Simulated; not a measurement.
# Vibrational modes of HfS₂

HfS₂ in the trigonal space group P3̄m1, with a = 3.549 Å and c = 5.675 Å. The arrows show how the atoms move in two of the vibrations at the zone centre; half a period later all arrows turn round. Modes computed with LDA by linear response (a plane-wave cutoff of 789 eV and 9 × 9 × 6 k-points).

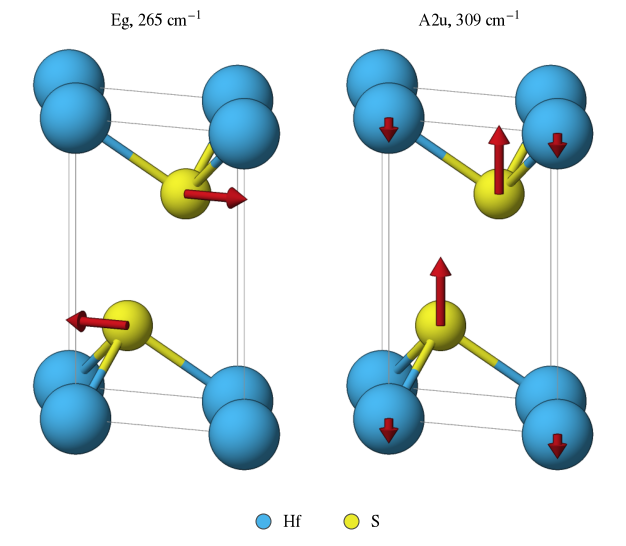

The Eg mode at 265 cm⁻¹ is twofold, so the motion can also point elsewhere; in it the Hf atom stays at rest and the S atoms move. It is seen in Raman scattering. The A2u mode at 309 cm⁻¹: S has 74 % of the kinetic energy.

The run (DFPT phonons and Raman tensors, LDA, HfS2, 3 atoms, k-mesh 9×9×6, cutoff 789.1 eV) took 6.3 min on 8 threads of Intel Xeon at 2.70GHz, shared host.
